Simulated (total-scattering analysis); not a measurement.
# Which pairs make the peaks of G(r)? The case of liquid (Li₀.₅₃,K₀.₄₇)Cl

600 atoms of liquid (Li₀.₅₃,K₀.₄₇)Cl at 1000 K were simulated by classical molecular dynamics, Lennard-Jones and Coulomb ion parameters for SPC/E (Joung and Cheatham, J. Phys. Chem. B 112, 9020 (2008)), full charges. The density is 1.36 g/cm³. All curves are averages over 8.4 ps. How it was made: 600 atoms placed at random at 1.48 g/cm³, melted at 1800 K for 8 ps, cooled at 100 K/ps. Whether it lies above its melting point isn't tested.

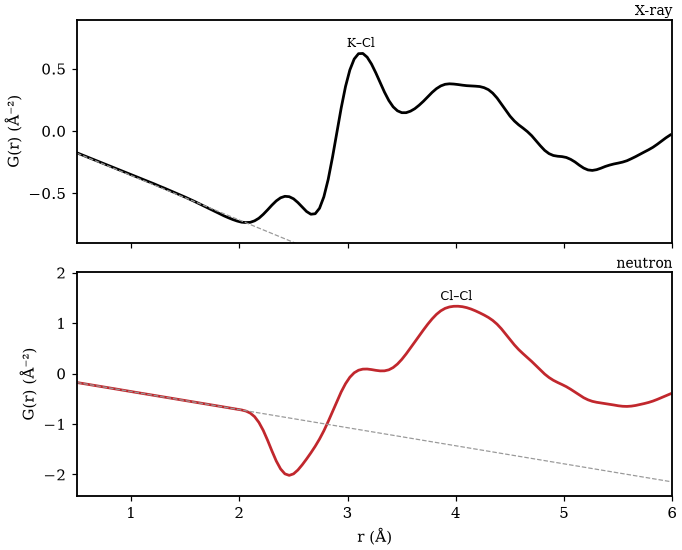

In the X-ray curve the peak at 3.12 Å comes mainly from K–Cl pairs. In the neutron curve the peak at 4.00 Å comes mainly from Cl–Cl pairs. Li–Cl has 7 % of the weight for X-rays at Q = 0 and −19 % for neutrons. The Li–Cl bonds show as a dip at 2.46 Å in the neutron curve, because Li scatters neutrons with a negative length. At small r no two atoms meet, and G(r) follows −4πρ₀r (dashed) with ρ₀ = 0.0285 atoms per Å³. Measured curves are checked by that slope. The curves include the broadening of a measurement up to Q = 25 Å⁻¹ with a Lorch window.

Measured cost: 55 s on 1 thread of Intel Xeon Platinum 8488C (Sapphire Rapids), shared host (LAMMPS, dynamics of 29147 steps in all, K7Li8Cl15, 600 atoms).
